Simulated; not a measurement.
# Run report: W, single-point calculation

The run: single-point calculation of W (C2/m, 4 atoms in the cell). Method and program: DFT, PBE, plane waves, PAW, no spin polarisation.

The structure derives from an entry of the Crystallography Open Database. Some settings of this run were made unusual or wrong on purpose. Figures and captions count atoms from 1; the log counts them from 0 in places.

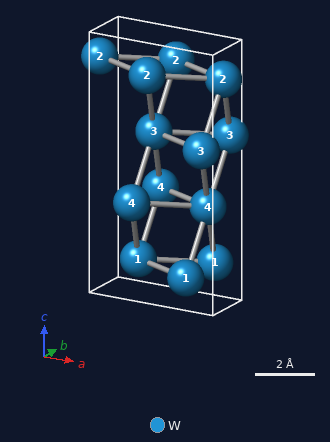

Figure 1. The input geometry (ball-and-stick view of the cell 2 times as large as that of the calculation, set on its symmetry axes, seen slightly off an axis; atoms are numbered from 1 in the order of the input). An atom can appear more than once, as a periodic image.

## What the run reported

```csv
quantity,value
outcome,converged
space group (tolerance 0.01 Å),C2/m (12)
electrons treated,56
free energy,−41357.4292 eV
Fermi energy,23.512 eV
gap on the k-point mesh,none (metallic)
pressure,−10.57 GPa
largest force (length of the vector),4.917 eV/Å
hardware,"2 threads of Arm Neoverse V1, 24 GiB of memory available, shared host"
wall time,6.1 s (CPU time 12 s)
peak memory,0.42 GiB
```

## What went wrong

A setting was made wrong on purpose: a cutoff far too low (`basis.ecutwfc`). The plane-wave basis is far from complete, so energies, forces and above all the stress are wrong. The run converged all the same; its numbers are those of the faulty input and shouldn't be used. Warnings of the run: the cutoff is below the recommended one.

## The input
```yaml
crystal:
  lattice:
    - [-1.5973, 1.5973, -1.5973]
    - [-1.5973, -1.5973, 1.5973]
    - [0.0, 7.18785, 5.59055]
  atoms:
    - { symbol: W, position: [-0.21875, 0.21875, 0.875] }
    - { symbol: W, position: [0.46875, 0.53125, 0.125] }
    - { symbol: W, position: [-0.09375, 0.09375, 0.375] }
    - { symbol: W, position: [0.34375, 0.65625, 0.625] }
basis:
  ecutwfc: "120 eV"
kpoints:
  mp_grid: { grid: [18, 18, 5] }
hamiltonian:
  xc: pbe
scf:
  occupations: { method: gaussian, width: 0.15 }
  max_iter: 50
output:
  forces: true
  eigenvalues: true
  stress: true
```

Launched with:
```bash
dft run input.yaml --threads 2 --pin off --max-ram 5120MiB --backend cpu --events-out ev --progress --plain --runs-dir out
```

## Log
```
Warning: basis.ecutwfc = 120 eV is below the records' recommended 420 eV, and the density's cutoff is lower with it unless basis.ecutrho_ratio is high enough to keep the records' density cutoff: compare with a run at a higher cutoff
Engine: dft, aarch64-unknown-linux-gnu
Pseudopotentials: kind: paw
Pseudopotential: W, paw, valence charge 14, recommended cutoff 420 eV (normal), W.paw
Functional definition: PBE
  parameter kappa = 0.804
  parameter beta = 0.06672455060314922
  exchange = pbe_x(kappa = kappa, mu = beta*pi^2/3)
  correlation = pbe_c(beta = beta)
Crystal: 4 atoms, lattice volume = 65.205 Å³
Basis set: ecut = 120 eV, 201 PW (Γ), exchange–correlation on 20×20×72 points (8 copies of the dense FFT grid, shifted against one another)
Bands: 34, of which v1, the nominal top of the filled ones, is band 28 counted from 1 (27 counted from 0)
Symmetry: 4 space group operations
Space group: C2/m (ITA 12), of the structure as read, at distance tolerance 4.0e-5 Å
k-points: 433 of 1620
Non-local potential: W, projectors of the file, l = 0: 3, l = 1: 2, l = 2: 2, l = 3: 1
PAW form: soft (Blöchl's): semilocal exchange-correlation on the pseudo side does not see the compensation charge
PAW one-centre angular grid: W, 590 points (default); XC on 64 Gauss nodes
Initial density: superposition of atomic densities (neutral atoms: chi_scale 0, normalization atom), corrected by the library's trained network
Initial wavefunctions: pseudopotential atomic-orbital guess
Functional: x = pbe(κ = 0.804, μ = 0.2195149727645171), c = pbe(β = 0.06672455060314922)
SCF iter   1: F=—  HF=-41385.764790 eV  |F-HF|=—  |Δ(HF+E_count)|=         —  Δρ=3.34e-1  dr2=4.66e1  ethr=1.77e-3  ⟨swp⟩=4.5  Hψ=56346  notcnv=0
preconditioner: auto → Kerker (q_TF=auto, 2.660 Å⁻¹)  [metal: Δε(μ)=0.016 eV  Ē_g=6.594 eV  σ=0.150 eV  W_gap=0.06  n_scr=18 (ndim 8)  ℏωp=22.5 eV  f_vac=0.000  D(μ)=1.89/eV (n_scr^D=6)]
SCF iter   2: F=—  HF=-41368.215673 eV  |F-HF|=—  |Δ(HF+E_count)|=    1.75e1  Δρ=2.03e-1  dr2=1.74e1  ethr=1.77e-3  ⟨swp⟩=2.0  Hψ=32448  notcnv=0  defer=464
SCF iter   3: F=—  HF=-41357.435830 eV  |F-HF|=—  |Δ(HF+E_count)|=    1.08e1  Δρ=1.24e-2  dr2=4.90e-2  ethr=1.77e-3  ⟨swp⟩=3.3  Hψ=33521  notcnv=0  defer=468
SCF iter   4: F=—  HF=-41357.427165 eV  |F-HF|=—  |Δ(HF+E_count)|=   8.67e-3  Δρ=1.30e-3  dr2=8.19e-4  ethr=8.76e-5  ⟨swp⟩=2.1  Hψ=23632  notcnv=0  defer=413
SCF iter   5: F=—  HF=-41357.427054 eV  |F-HF|=—  |Δ(HF+E_count)|=   1.11e-4  Δρ=3.90e-4  dr2=8.26e-5  ethr=1.46e-6  ⟨swp⟩=2.1  Hψ=24076  notcnv=0  defer=413
SCF iter   6: F=—  HF=-41357.429196 eV  |F-HF|=—  |Δ(HF+E_count)|=   2.14e-3  Δρ=2.68e-5  dr2=4.34e-7  ethr=1.48e-7  ⟨swp⟩=2.2  Hψ=19759  notcnv=0  defer=413
SCF iter   7: F=-41357.429196 eV  HF=-41357.429196 eV  |F-HF|=1.34e-8  |Δ(HF+E_count)|=   1.07e-9  Δρ=7.40e-6  dr2=3.72e-8  ethr=1.79e-10  ⟨swp⟩=8.2  Hψ=52688  notcnv=0
SCF 1 converged in 7 iterations: F = -41357.429196 eV  dr2 = 3.72e-8
  greatest PAW one-centre occupation: 1.121 electrons in one spin orbital (limit 2), on the W atom at site 1 (counted from 0), in its partial waves of l = 1
```

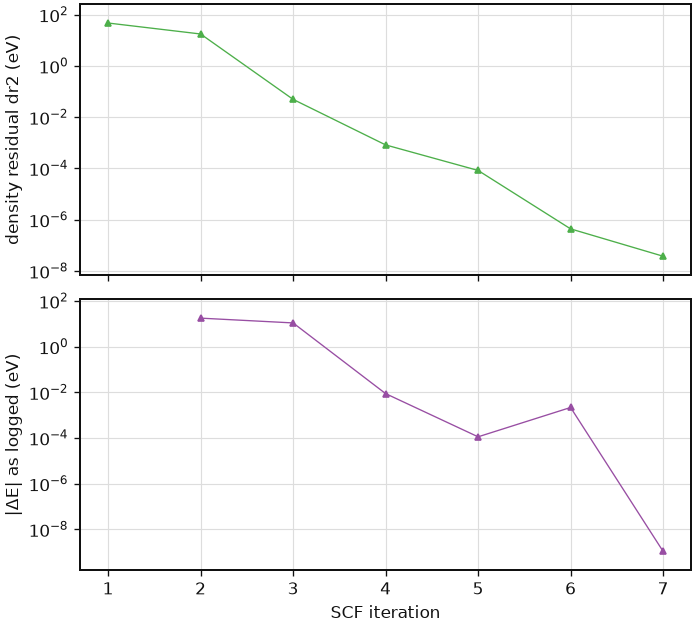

Figure 2. Convergence of the self-consistent field: density residual dr2 and size of the energy change against the SCF iteration. The residual falls at every step.

```
SCF converged after 7 iterations
Free energy (F): -41357.429196 eV
Harris-Foulkes:  -41357.429196 eV  (|F-HF|=1.34e-8)
Internal energy: -41357.402612 eV  (E = F + TS)
E sigma→0 (E₀):  -41357.415904 eV
Entropy (-TS):   -0.026584 eV (-6.646 meV/atom)
Fermi energy:    23.511791 eV
--- Per-component energies (eV) ---
  E_band       = -415.173696
  E_kinetic    = 1672.588764
  E_local      = -2046.517021  (includes V_loc(G=0)·N_el)
  E_nonlocal   = -34.254084
  E_hartree    = 657.419276
  E_xc         = -1022.237803
  E_vxc        = -914.458227  (∫ρ·V_xc dr)
  E_paw        = -34164.975600  (= ΣΔE_a)
  E_vpaw       = -407.350401  (= ΣTr[D̂ρ^β])
  E_aug_tail   = -0.020778  (compensation charges beyond the density's cutoff)
  E_ewald      = -6419.405365
  E_smearing   = -0.026584  (= −TS)
  E_closure    = -0.000000  (closes the sum)
  Σ components = -41357.429196   (vs F -41357.429196, Δ=0.00e0)
--- Forces (eV/Å), atoms counted from 1 ---
  atom   1  W     -0.00000000    -1.42811459    -4.70481747
  atom   2  W      0.00000000     1.42811459     4.70481747
  atom   3  W     -0.00000000    -0.00970270     0.30034293
  atom   4  W      0.00000000     0.00970270    -0.30034293
  max |Σ_I F_I| component: 0.00e0 eV/Å
--- Stress (GPa, compression-positive) ---
      -25.058773       0.000000      -0.000000
        0.000000     -18.463022       5.811756
       -0.000000       5.811756      11.806096
  P = ⅓ Tr σ = -10.5719 GPa (-105.719 kbar)
--- Band table (eV; the first three rows and the last of 433) ---
  k-point 0: bands = ["-60.5304", "-60.4288", "-60.3999", "-60.2613", "-18.2248", "-17.5027", "-17.2912", "-17.2757", "-17.2143", "-17.1125", "-16.8607", "-16.8427", "-16.8360", "-16.7231", "-16.4076", "-16.3119", "12.6634", "15.2872", "15.3079", "16.8008", "18.9113", "19.4672", "20.4453", "20.5101", "20.8435", "20.9604", "21.1275", "22.6082", "24.1965", "24.6191", "24.9891", "25.3933", "25.8199", "26.0280"]
  k-point 1: bands = ["-60.5052", "-60.4141", "-60.3298", "-60.2556", "-17.9203", "-17.3542", "-17.3038", "-17.2226", "-17.0285", "-16.9027", "-16.8609", "-16.7121", "-16.6723", "-16.2593", "-16.2576", "-15.7909", "12.8037", "14.5433", "16.0697", "16.7968", "18.8418", "19.3967", "20.3300", "20.8189", "21.2055", "21.2542", "22.0055", "22.5764", "24.2407", "24.4629", "25.1990", "25.6408", "25.7206", "26.0442"]
  k-point 2: bands = ["-60.5536", "-60.5024", "-60.3281", "-60.2574", "-18.0862", "-17.9814", "-17.8162", "-17.7305", "-17.3636", "-17.1931", "-17.1575", "-16.9803", "-16.8043", "-16.4683", "-16.2532", "-15.2889", "13.1834", "13.7722", "16.5154", "16.6897", "18.8640", "19.4236", "20.2143", "20.4834", "20.9308", "21.1445", "21.3909", "22.5196", "24.0880", "24.1673", "24.9976", "25.3581", "25.6751", "26.1495"]
  k-point 432: bands = ["-60.3364", "-60.2597", "-60.2037", "-60.0565", "-18.1587", "-17.4797", "-16.9743", "-16.8101", "-16.6342", "-16.3792", "-16.3719", "-16.2425", "-16.0644", "-15.7082", "-15.4716", "-15.4693", "17.0046", "17.6890", "18.0588", "18.2412", "18.5695", "19.0646", "19.4418", "20.2918", "20.9994", "22.3640", "24.3116", "25.4798", "25.6449", "25.7391", "27.7737", "28.2268", "30.2573", "31.7674"]
```
